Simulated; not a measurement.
**BSiN (singlet): PBE, r2SCAN, PBE0, B3LYP, wB97M-V, B2PLYP over vertical spin and charge gaps and displaced geometries, cc-pVDZ**

Aim: run BSiN (singlet) with these functionals over vertical spin and charge gaps and displaced geometries, and hold them against the top wave-function level at the same points.

The runs use an electronic-structure code, Gaussian basis; cc-pVDZ, all electrons in the functionals, frozen cores in the correlation of double hybrids and RPA.

The runs, in order: PBE, r2SCAN, PBE0, B3LYP, wB97M-V, B2PLYP, at charge 0, singlet; charge 0, triplet; charge 1, doublet; displaced geometry v1; displaced geometry v2.

22 further runs of the same task are left out: 2 for a known fault of the program, 10 that didn't finish, 10 set aside as unsound or not needed.

## Step 1: The system

The geometry is a PBE0/def2-TZVP stationary point (not a proven minimum).

3 atoms, charge 0, spin multiplicity 1.

Atoms are counted from 1 here; the program's logs count them from 0.

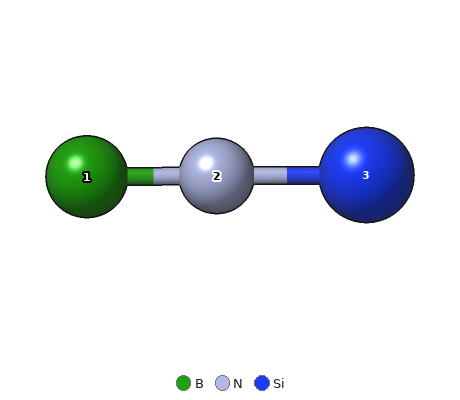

The geometry (boron green, nitrogen light blue, silicon blue); atoms are numbered from 1 in the order of the file.

No dispersion term is added; wB97M-V holds VV10 nonlocal correlation. B3LYP takes the VWN-RPA correlation.

The geometry shown and the zero of energy belong to the point charge 0, singlet. The yardstick, RCCSDT(Q), and other wave-function levels (R restricted, U unrestricted, valence and pair active spaces) come from earlier runs.

## Step 2: PBE, charge 0, singlet

Contents of in.yaml:

```yaml
crystal:
  periodic: [false, false, false]
  atoms:
    - {symbol: B, position_ang: [0.000000, 0.000000, 1.436730]}
    - {symbol: N, position_ang: [0.000000, 0.000000, 0.070506]}
    - {symbol: Si, position_ang: [0.000000, 0.000000, -1.507236]}
basis:
  gaussian: {orbitals: cc-pVDZ}
hamiltonian: {xc: {name: PBE}}
output: {orbitals: {seedname: orbitals}}
```

Launch:

```sh
dft run in.yaml --threads 1 --pin off --events-out ev --progress --plain --max-ram 2393MiB
```

What it wrote, shortened:

```text
Functional definition: PBE
  name "PBE"
  cite "Perdew, Burke & Ernzerhof, Phys. Rev. Lett. 77, 3865 (1996) doi:10.1103/PhysRevLett.77.3865"
  parent pbe
[...]
590 factors; their error is unknown
[...]
mean field -10034.49846456 eV, -368.7610169452 hartree, gradient 8.9e-5 eV, S^2 0.000000; 4 other end points of the search recorded, 0 dependent functions left out
reference -10034.49849125 eV, -368.7610179262 hartree; 13, 13 occupied and 33, 33 virtual orbitals, 590 factors
Total energy: -10034.49849125 eV, -368.7610179262 hartree
```

Wall time 8.5 s (1 thread of Intel Xeon at 2.50GHz, shared host).

## Step 3: PBE, charge 0, triplet

in.yaml, as its differences from that of step 2:

```diff
@@ -8,2 +8,3 @@
   gaussian: {orbitals: cc-pVDZ}
+magnetization: {spin_polarized: true, initial_magnetization: 2}
 hamiltonian: {xc: {name: PBE}}
```

The command is unchanged.

What it wrote, shortened:

```text
Functional definition: PBE
  name "PBE"
  cite "Perdew, Burke & Ernzerhof, Phys. Rev. Lett. 77, 3865 (1996) doi:10.1103/PhysRevLett.77.3865"
  parent pbe
[...]
590 factors; their error is unknown
[...]
mean field -10033.30227168 eV, -368.7170576679 hartree, gradient 7.1e-5 eV, S^2 2.020412; 1 other end points of the search recorded, 0 dependent functions left out
reference -10033.30230105 eV, -368.7170587471 hartree; 14, 12 occupied and 32, 34 virtual orbitals, 590 factors
Total energy: -10033.30230105 eV, -368.7170587471 hartree
```

It took 6.5 s on 1 thread of Intel Xeon at 2.50GHz, shared host.

From the report: ⟨S²⟩ of the determinant 2.020 (pure triplet: 2.00).

From charge 0, singlet: +1.196 eV.

## Step 4: PBE, charge 1, doublet

in.yaml, as its differences from that of step 3:

```diff
@@ -8,3 +8,4 @@
   gaussian: {orbitals: cc-pVDZ}
-magnetization: {spin_polarized: true, initial_magnetization: 2}
+total_charge: 1
+magnetization: {spin_polarized: true, initial_magnetization: 1}
 hamiltonian: {xc: {name: PBE}}
```

Same command.

What it wrote, shortened:

```text
Functional definition: PBE
  name "PBE"
  cite "Perdew, Burke & Ernzerhof, Phys. Rev. Lett. 77, 3865 (1996) doi:10.1103/PhysRevLett.77.3865"
  parent pbe
[...]
590 factors; their error is unknown
[...]
mean field -10026.51651791 eV, -368.4676858160 hartree, gradient 1.6e-5 eV, S^2 0.760673; 0 other end points of the search recorded, 0 dependent functions left out
reference -10026.51654871 eV, -368.4676869480 hartree; 13, 12 occupied and 33, 34 virtual orbitals, 590 factors
Total energy: -10026.51654871 eV, -368.4676869480 hartree
```

Run time: 4.2 s. Hardware: 1 thread of Intel Xeon at 2.50GHz, shared host.

From the report: ⟨S²⟩ of the determinant 0.761 (pure doublet: 0.75).

From charge 0, singlet: +7.982 eV.

## Step 5: PBE, displaced geometry v1

Contents of in.yaml:

```yaml
crystal:
  periodic: [false, false, false]
  atoms:
    - {symbol: B, position_ang: [-0.015433, -0.009008, 1.458370]}
    - {symbol: N, position_ang: [-0.016266, -0.025151, 0.080993]}
    - {symbol: Si, position_ang: [0.031698, 0.034159, -1.539363]}
basis:
  gaussian: {orbitals: cc-pVDZ}
hamiltonian: {xc: {name: PBE}}
output: {orbitals: {seedname: orbitals}}
```

The command is unchanged.

What it wrote, shortened:

```text
Functional definition: PBE
  name "PBE"
  cite "Perdew, Burke & Ernzerhof, Phys. Rev. Lett. 77, 3865 (1996) doi:10.1103/PhysRevLett.77.3865"
  parent pbe
[...]
590 factors; their error is unknown
[...]
mean field -10034.54904472 eV, -368.7628757319 hartree, gradient 8.3e-5 eV, S^2 0.000000; 4 other end points of the search recorded, 0 dependent functions left out
reference -10034.54907154 eV, -368.7628767176 hartree; 13, 13 occupied and 33, 33 virtual orbitals, 590 factors
Total energy: -10034.54907154 eV, -368.7628767176 hartree
```

Wall time 12 s (1 thread of Intel Xeon at 2.50GHz, shared host).

From charge 0, singlet: -0.051 eV.

## Step 6: PBE, displaced geometry v2

Contents of in.yaml:

```yaml
crystal:
  periodic: [false, false, false]
  atoms:
    - {symbol: B, position_ang: [0.084376, 0.005225, 1.431728]}
    - {symbol: N, position_ang: [-0.080498, 0.013599, 0.077097]}
    - {symbol: Si, position_ang: [-0.003878, -0.018825, -1.508825]}
basis:
  gaussian: {orbitals: cc-pVDZ}
hamiltonian: {xc: {name: PBE}}
output: {orbitals: {seedname: orbitals}}
```

Same command.

What it wrote, shortened:

```text
Functional definition: PBE
  name "PBE"
  cite "Perdew, Burke & Ernzerhof, Phys. Rev. Lett. 77, 3865 (1996) doi:10.1103/PhysRevLett.77.3865"
  parent pbe
[...]
590 factors; their error is unknown
[...]
mean field -10034.51472390 eV, -368.7616144651 hartree, gradient 1.5e-5 eV, S^2 0.000000; 4 other end points of the search recorded, 0 dependent functions left out
reference -10034.51475084 eV, -368.7616154551 hartree; 13, 13 occupied and 33, 33 virtual orbitals, 590 factors
Total energy: -10034.51475084 eV, -368.7616154551 hartree
```

It took 10 s on 1 thread of Intel Xeon at 2.50GHz, shared host.

From charge 0, singlet: -0.016 eV.

## Step 7: r2SCAN, charge 0, singlet

Contents of in.yaml:

```yaml
crystal:
  periodic: [false, false, false]
  atoms:
    - {symbol: B, position_ang: [0.000000, 0.000000, 1.436730]}
    - {symbol: N, position_ang: [0.000000, 0.000000, 0.070506]}
    - {symbol: Si, position_ang: [0.000000, 0.000000, -1.507236]}
basis:
  gaussian: {orbitals: cc-pVDZ}
hamiltonian: {xc: {name: r2SCAN}}
```

The command is unchanged.

What it wrote, shortened:

```text
Functional definition: r2SCAN
  name "r2SCAN"
  cite "Furness, Kaplan, Ning, Perdew & Sun, J. Phys. Chem. Lett. 11, 8208 (2020) doi:10.1021/acs.jpclett.0c02405"
  cite "Furness, Kaplan, Ning, Perdew & Sun, J. Phys. Chem. Lett. 11, 9248 (2020) doi:10.1021/acs.jpclett.0c03077"
  parent r2scan
[...]
590 factors; their error is unknown
[...]
mean field -10039.19351490 eV, -368.9335568629 hartree, gradient 2.0e-5 eV, S^2 0.000000; 4 other end points of the search recorded, 0 dependent functions left out
reference -10039.19352269 eV, -368.9335571489 hartree; 13, 13 occupied and 33, 33 virtual orbitals, 590 factors
Total energy: -10039.19352269 eV, -368.9335571489 hartree
```

It took 21 s on 1 thread of Intel Xeon at 2.50GHz, shared host.

## Step 8: r2SCAN, charge 0, triplet

in.yaml, as its differences from that of step 7:

```diff
@@ -8,2 +8,4 @@
   gaussian: {orbitals: cc-pVDZ}
+magnetization: {spin_polarized: true, initial_magnetization: 2}
 hamiltonian: {xc: {name: r2SCAN}}
+output: {forces: true}
```

Same command.

What it wrote:

```text
Functional definition: r2SCAN
  name "r2SCAN"
  cite "Furness, Kaplan, Ning, Perdew & Sun, J. Phys. Chem. Lett. 11, 8208 (2020) doi:10.1021/acs.jpclett.0c02405"
  cite "Furness, Kaplan, Ning, Perdew & Sun, J. Phys. Chem. Lett. 11, 9248 (2020) doi:10.1021/acs.jpclett.0c03077"
  parent r2scan
  parameter k0 = 0.174
  parameter k1 = 0.065
  parameter a1 = 4.9479
  exchange = r2scan_x(k0 = k0, k1 = k1, a1 = a1)
  correlation = r2scan_c
590 factors; their error is unknown
mean field evaluation 1: about -10029.3056 eV, gradient 4.5e1 eV
mean field evaluation 2: about -9974.8862 eV, gradient 9.5e1 eV
mean field evaluation 4: about -10036.2933 eV, gradient 1.4e1 eV
mean field evaluation 8: about -10038.2155 eV, gradient 1.3e-1 eV
mean field evaluation 16: about -10038.1963 eV, gradient 1.7e-4 eV
mean field -10038.19632410 eV, -368.8969107769 hartree, gradient 2.1e-5 eV, S^2 2.038647; 1 other end points of the search recorded, 0 dependent functions left out
the calculation of the forces begins
reference -10038.19633416 eV, -368.8969111466 hartree; 14, 12 occupied and 32, 34 virtual orbitals, 590 factors
Total energy: -10038.19633416 eV, -368.8969111466 hartree
Atom 0 at     0.000000     0.000000     1.436730 Å, force     0.000000     0.000000    -2.672255 eV/Å
Atom 1 at     0.000000     0.000000     0.070506 Å, force    -0.000000    -0.000000     6.357459 eV/Å
Atom 2 at     0.000000     0.000000    -1.507236 Å, force     0.000000     0.000000    -3.685204 eV/Å
Dipole moment:    -0.000000    -0.000000     0.154956 e Å
```

Run time: 11 s. Hardware: 1 thread of Intel Xeon at 2.50GHz, shared host.

From the report: ⟨S²⟩ of the determinant 2.039 (pure triplet: 2.00).

From charge 0, singlet: +0.997 eV.

## Step 9: r2SCAN, charge 1, doublet

in.yaml, as its differences from that of step 8:

```diff
@@ -8,3 +8,4 @@
   gaussian: {orbitals: cc-pVDZ}
-magnetization: {spin_polarized: true, initial_magnetization: 2}
+total_charge: 1
+magnetization: {spin_polarized: true, initial_magnetization: 1}
 hamiltonian: {xc: {name: r2SCAN}}
```

The command is unchanged.

What it wrote:

```text
Functional definition: r2SCAN
  name "r2SCAN"
  cite "Furness, Kaplan, Ning, Perdew & Sun, J. Phys. Chem. Lett. 11, 8208 (2020) doi:10.1021/acs.jpclett.0c02405"
  cite "Furness, Kaplan, Ning, Perdew & Sun, J. Phys. Chem. Lett. 11, 9248 (2020) doi:10.1021/acs.jpclett.0c03077"
  parent r2scan
  parameter k0 = 0.174
  parameter k1 = 0.065
  parameter a1 = 4.9479
  exchange = r2scan_x(k0 = k0, k1 = k1, a1 = a1)
  correlation = r2scan_c
590 factors; their error is unknown
mean field evaluation 1: about -10008.4975 eV, gradient 7.2e1 eV
mean field evaluation 2: about -9897.2160 eV, gradient 1.1e2 eV
mean field evaluation 4: about -10027.7131 eV, gradient 2.1e1 eV
mean field evaluation 8: about -10031.3354 eV, gradient 4.5e-2 eV
mean field evaluation 16: about -10031.3161 eV, gradient 2.3e-5 eV
mean field -10031.31610520 eV, -368.6440673960 hartree, gradient 2.3e-5 eV, S^2 0.765532; 0 other end points of the search recorded, 0 dependent functions left out
the calculation of the forces begins
reference -10031.31611616 eV, -368.6440677985 hartree; 13, 12 occupied and 33, 34 virtual orbitals, 590 factors
Total energy: -10031.31611616 eV, -368.6440677985 hartree
Atom 0 at     0.000000     0.000000     1.436730 Å, force    -0.000000    -0.000000    -3.263059 eV/Å
Atom 1 at     0.000000     0.000000     0.070506 Å, force     0.000000    -0.000000     6.492414 eV/Å
Atom 2 at     0.000000     0.000000    -1.507236 Å, force     0.000000     0.000000    -3.229354 eV/Å
Dipole moment:    -0.000000    -0.000000     0.306040 e Å
```

Run time: 8 s. Hardware: 1 thread of Intel Xeon at 2.50GHz, shared host.

From the report: ⟨S²⟩ of the determinant 0.766 (pure doublet: 0.75).

From charge 0, singlet: +7.877 eV.

## Step 10: r2SCAN, displaced geometry v1

Contents of in.yaml:

```yaml
crystal:
  periodic: [false, false, false]
  atoms:
    - {symbol: B, position_ang: [-0.015433, -0.009008, 1.458370]}
    - {symbol: N, position_ang: [-0.016266, -0.025151, 0.080993]}
    - {symbol: Si, position_ang: [0.031698, 0.034159, -1.539363]}
basis:
  gaussian: {orbitals: cc-pVDZ}
hamiltonian: {xc: {name: r2SCAN}}
```

The command is unchanged.

What it wrote, shortened:

```text
Functional definition: r2SCAN
  name "r2SCAN"
  cite "Furness, Kaplan, Ning, Perdew & Sun, J. Phys. Chem. Lett. 11, 8208 (2020) doi:10.1021/acs.jpclett.0c02405"
  cite "Furness, Kaplan, Ning, Perdew & Sun, J. Phys. Chem. Lett. 11, 9248 (2020) doi:10.1021/acs.jpclett.0c03077"
  parent r2scan
[...]
590 factors; their error is unknown
[...]
mean field -10039.21417362 eV, -368.9343160569 hartree, gradient 5.1e-5 eV, S^2 0.000000; 4 other end points of the search recorded, 0 dependent functions left out
reference -10039.21418145 eV, -368.9343163444 hartree; 13, 13 occupied and 33, 33 virtual orbitals, 590 factors
Total energy: -10039.21418145 eV, -368.9343163444 hartree
```

Wall time 17 s (1 thread of Intel Xeon at 2.50GHz, shared host).

From charge 0, singlet: -0.021 eV.

## Step 11: r2SCAN, displaced geometry v2

Contents of in.yaml:

```yaml
crystal:
  periodic: [false, false, false]
  atoms:
    - {symbol: B, position_ang: [0.084376, 0.005225, 1.431728]}
    - {symbol: N, position_ang: [-0.080498, 0.013599, 0.077097]}
    - {symbol: Si, position_ang: [-0.003878, -0.018825, -1.508825]}
basis:
  gaussian: {orbitals: cc-pVDZ}
hamiltonian: {xc: {name: r2SCAN}}
output: {forces: true}
```

Same command.

What it wrote, shortened:

```text
Functional definition: r2SCAN
  name "r2SCAN"
  cite "Furness, Kaplan, Ning, Perdew & Sun, J. Phys. Chem. Lett. 11, 8208 (2020) doi:10.1021/acs.jpclett.0c02405"
  cite "Furness, Kaplan, Ning, Perdew & Sun, J. Phys. Chem. Lett. 11, 9248 (2020) doi:10.1021/acs.jpclett.0c03077"
  parent r2scan
[...]
590 factors; their error is unknown
[...]
reference -10039.20320391 eV, -368.9339129274 hartree; 13, 13 occupied and 33, 33 virtual orbitals, 590 factors
Total energy: -10039.20320391 eV, -368.9339129274 hartree
Atom 0 at     0.084376     0.005225     1.431728 Å, force     0.115600    -0.005514     0.977538 eV/Å
Atom 1 at    -0.080498     0.013599     0.077097 Å, force    -0.155320     0.023092    -0.095674 eV/Å
Atom 2 at    -0.003878    -0.018825    -1.508825 Å, force     0.039720    -0.017578    -0.881864 eV/Å
Dipole moment:    -0.053387    -0.005822    -1.101235 e Å
```

Run time: 17 s. Hardware: 1 thread of Intel Xeon at 2.50GHz, shared host.

From charge 0, singlet: -0.010 eV.

## Step 12: PBE0, charge 0, singlet

Contents of in.yaml:

```yaml
crystal:
  periodic: [false, false, false]
  atoms:
    - {symbol: B, position_ang: [0.000000, 0.000000, 1.436730]}
    - {symbol: N, position_ang: [0.000000, 0.000000, 0.070506]}
    - {symbol: Si, position_ang: [0.000000, 0.000000, -1.507236]}
basis:
  gaussian: {orbitals: cc-pVDZ}
hamiltonian: {xc: {name: PBE0}}
output: {orbitals: {seedname: orbitals}}
```

The command is unchanged.

What it wrote, shortened:

```text
Functional definition: PBE0
  name "PBE0"
  cite "Adamo & Barone, J. Chem. Phys. 110, 6158 (1999) doi:10.1063/1.478522"
  cite "Perdew, Burke & Ernzerhof, Phys. Rev. Lett. 77, 3865 (1996) doi:10.1103/PhysRevLett.77.3865"
  parent pbe
[...]
454 factors; integrals over basis functions are off by at most 1.1e-3 eV
[...]
mean field -10035.23897196 eV, -368.7882300901 hartree, gradient 1.1e-5 eV, S^2 0.000000; 0 other end points of the search recorded, 0 dependent functions left out
reference -10035.23899192 eV, -368.7882308236 hartree; 13, 13 occupied and 33, 33 virtual orbitals, 454 factors
Total energy: -10035.23899192 eV, -368.7882308236 hartree
```

Run time: 3.5 s. Hardware: 1 thread of Intel Xeon at 2.50GHz, shared host.

Orbitals, density, ELF and potential are computed afterwards from the orbital file.

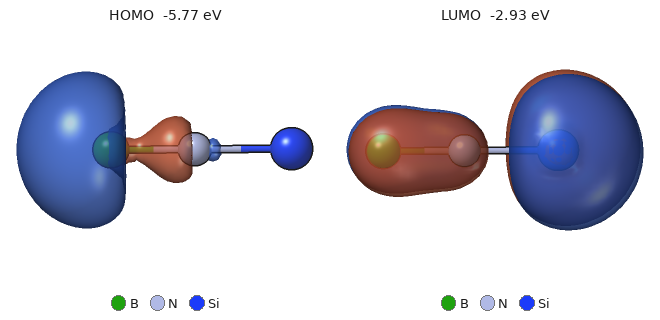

Frontier orbitals at PBE0/cc-pVDZ; each surface holds 70 % of the orbital's density, blue and red mark the sign.

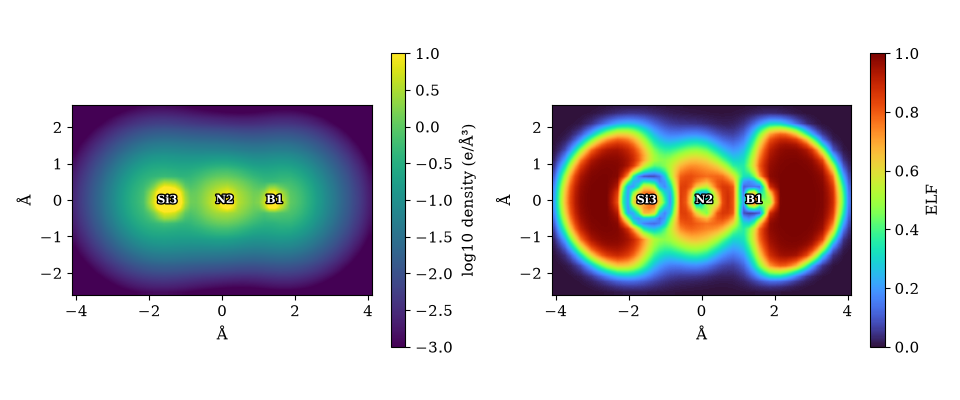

Density (left) and ELF (right) in a plane through or near 3 of the atoms.

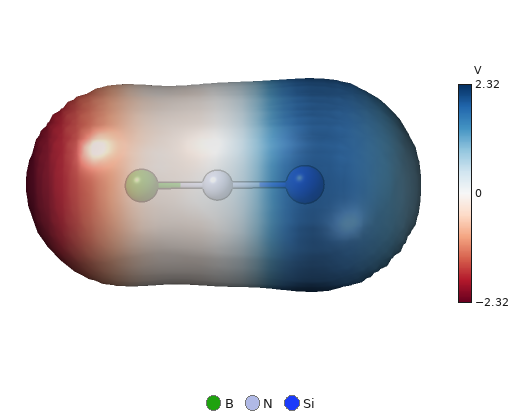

The potential that a unit positive charge feels on the 0.002 e/bohr³ surface, from -2.32 V near B1 to 2.12 V near Si3.

## Step 13: PBE0, charge 0, triplet

in.yaml, as its differences from that of step 12:

```diff
@@ -8,3 +8,4 @@
   gaussian: {orbitals: cc-pVDZ}
+magnetization: {spin_polarized: true, initial_magnetization: 2}
 hamiltonian: {xc: {name: PBE0}}
-output: {orbitals: {seedname: orbitals}}
+output: {forces: true, orbitals: {seedname: orbitals}}
```

Launched as before.

What it wrote:

```text
Functional definition: PBE0
  name "PBE0"
  cite "Adamo & Barone, J. Chem. Phys. 110, 6158 (1999) doi:10.1063/1.478522"
  cite "Perdew, Burke & Ernzerhof, Phys. Rev. Lett. 77, 3865 (1996) doi:10.1103/PhysRevLett.77.3865"
  parent pbe
  parameter a = 0.25
  parameter kappa = 0.804
  parameter beta = 0.06672455060314922
  exchange = (1 - a)*pbe_x(kappa = kappa, mu = beta*pi^2/3) + a*exact_x
  correlation = pbe_c(beta = beta)
454 factors; integrals over basis functions are off by at most 1.1e-3 eV
mean field evaluation 1: about -10026.5499 eV, gradient 4.1e1 eV
mean field evaluation 2: about -9998.6812 eV, gradient 7.9e1 eV
mean field evaluation 4: about -10033.6960 eV, gradient 5.3e0 eV
mean field evaluation 8: about -10033.9957 eV, gradient 2.8e-1 eV
mean field evaluation 16: about -10033.9984 eV, gradient 6.5e-5 eV
mean field -10033.99840174 eV, -368.7426399757 hartree, gradient 6.7e-5 eV, S^2 2.036360; 1 other end points of the search recorded, 0 dependent functions left out
the calculation of the forces begins
reference -10033.99842393 eV, -368.7426407910 hartree; 14, 12 occupied and 32, 34 virtual orbitals, 454 factors
Total energy: -10033.99842393 eV, -368.7426407910 hartree
Atom 0 at     0.000000     0.000000     1.436730 Å, force     0.000000    -0.000000    -3.168436 eV/Å
Atom 1 at     0.000000     0.000000     0.070506 Å, force    -0.000000     0.000000     6.858454 eV/Å
Atom 2 at     0.000000     0.000000    -1.507236 Å, force     0.000000     0.000000    -3.690018 eV/Å
Dipole moment:    -0.000000    -0.000000     0.155517 e Å
```

Wall time 7.6 s (1 thread of Intel Xeon at 2.50GHz, shared host).

From the report: ⟨S²⟩ of the determinant 2.036 (pure triplet: 2.00).

From charge 0, singlet: +1.241 eV.

## Step 14: PBE0, charge 1, doublet

in.yaml, as its differences from that of step 13:

```diff
@@ -8,3 +8,4 @@
   gaussian: {orbitals: cc-pVDZ}
-magnetization: {spin_polarized: true, initial_magnetization: 2}
+total_charge: 1
+magnetization: {spin_polarized: true, initial_magnetization: 1}
 hamiltonian: {xc: {name: PBE0}}
```

The command is unchanged.

What it wrote:

```text
Functional definition: PBE0
  name "PBE0"
  cite "Adamo & Barone, J. Chem. Phys. 110, 6158 (1999) doi:10.1063/1.478522"
  cite "Perdew, Burke & Ernzerhof, Phys. Rev. Lett. 77, 3865 (1996) doi:10.1103/PhysRevLett.77.3865"
  parent pbe
  parameter a = 0.25
  parameter kappa = 0.804
  parameter beta = 0.06672455060314922
  exchange = (1 - a)*pbe_x(kappa = kappa, mu = beta*pi^2/3) + a*exact_x
  correlation = pbe_c(beta = beta)
454 factors; integrals over basis functions are off by at most 1.1e-3 eV
mean field evaluation 1: about -10006.8182 eV, gradient 6.8e1 eV
mean field evaluation 2: about -9939.2030 eV, gradient 1.1e2 eV
mean field evaluation 4: about -10025.7806 eV, gradient 1.4e1 eV
mean field evaluation 8: about -10027.2628 eV, gradient 4.0e-1 eV
mean field evaluation 16: about -10027.2657 eV, gradient 1.2e-4 eV
mean field -10027.26566685 eV, -368.4952165321 hartree, gradient 4.0e-5 eV, S^2 0.760876; 0 other end points of the search recorded, 0 dependent functions left out
the calculation of the forces begins
reference -10027.26569012 eV, -368.4952173870 hartree; 13, 12 occupied and 33, 34 virtual orbitals, 454 factors
Total energy: -10027.26569012 eV, -368.4952173870 hartree
Atom 0 at     0.000000     0.000000     1.436730 Å, force     0.000000     0.000000    -3.601597 eV/Å
Atom 1 at     0.000000     0.000000     0.070506 Å, force    -0.000000     0.000000     6.706270 eV/Å
Atom 2 at     0.000000     0.000000    -1.507236 Å, force     0.000000    -0.000000    -3.104673 eV/Å
Dipole moment:    -0.000000    -0.000000     0.287615 e Å
```

Wall time 8.1 s (1 thread of Intel Xeon at 2.50GHz, shared host).

From the report: ⟨S²⟩ of the determinant 0.761 (pure doublet: 0.75).

From charge 0, singlet: +7.973 eV.

## Step 15: PBE0, displaced geometry v1

Contents of in.yaml:

```yaml
crystal:
  periodic: [false, false, false]
  atoms:
    - {symbol: B, position_ang: [-0.015433, -0.009008, 1.458370]}
    - {symbol: N, position_ang: [-0.016266, -0.025151, 0.080993]}
    - {symbol: Si, position_ang: [0.031698, 0.034159, -1.539363]}
basis:
  gaussian: {orbitals: cc-pVDZ}
hamiltonian: {xc: {name: PBE0}}
output: {orbitals: {seedname: orbitals}}
```

Launched as before.

What it wrote, shortened:

```text
Functional definition: PBE0
  name "PBE0"
  cite "Adamo & Barone, J. Chem. Phys. 110, 6158 (1999) doi:10.1063/1.478522"
  cite "Perdew, Burke & Ernzerhof, Phys. Rev. Lett. 77, 3865 (1996) doi:10.1103/PhysRevLett.77.3865"
  parent pbe
[...]
454 factors; integrals over basis functions are off by at most 1.0e-3 eV
[...]
mean field -10035.24338694 eV, -368.7883923379 hartree, gradient 2.7e-5 eV, S^2 0.000000; 0 other end points of the search recorded, 0 dependent functions left out
reference -10035.24340699 eV, -368.7883930746 hartree; 13, 13 occupied and 33, 33 virtual orbitals, 454 factors
Total energy: -10035.24340699 eV, -368.7883930746 hartree
```

Wall time 3.9 s (1 thread of Intel Xeon at 2.50GHz, shared host).

From charge 0, singlet: -0.004 eV.

(Part 1 of 3 ends here.)
